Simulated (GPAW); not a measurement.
# Local fields in the response of SiC

Moissanite 3C (SiC), cubic, space group F4̄3m (No. 216), with a = 4.358 Å. GPAW computed the response with LDA, in the random-phase approximation with local fields, on a mesh of 20 × 20 × 20 k-points, with Lorentzian lines of 0.20 eV full width, widened afterwards by a Gaussian of 0.30 eV to dampen the ripples of the k-mesh.

The dashed curve comes from the same bands and matrix elements, but takes the inner field as uniform.

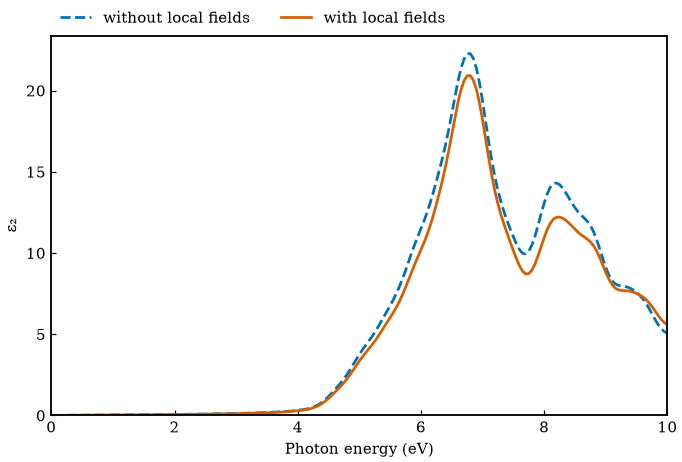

Local fields take the electrons' dielectric constant ε∞ from 7.00 to 6.69, a change of −4.6 %. Over the range shown they shrink the area under ε₂ by 8 %. The tallest peak of ε₂ stays near 6.8 eV while its height goes from 22.3 to 20.9.

Weak waves in the curves can still stem from the k-mesh. The attraction between electron and hole is left out; it would move strength to lower energies. The smallest gap of all, 1.31 eV on the mesh, is indirect; the weak absorption that sets in there needs phonons and is missing here. LDA as a rule gives too small gaps, so direct absorption probably starts at a higher energy in the real crystal.

Wall times in the study that this comes from, which may hold more runs than are used here (GPAW, LDA, SiC, 2 atoms, cutoff 450 eV), all on 1 thread of AMD EPYC 9R45 (Zen 5), shared host:

| run | k-mesh | local-field cutoff | wall time |
| --- | --- | --- | --- |
| SCF | 9×9×9 | – | 2.2 s |
| states at fixed density | 20×20×20 | – | 16 s |
| dielectric function | 20×20×20 | 60 eV | 2.9 s |

Each time is that of one step. Some steps read the files of earlier runs, which need not all be listed here.
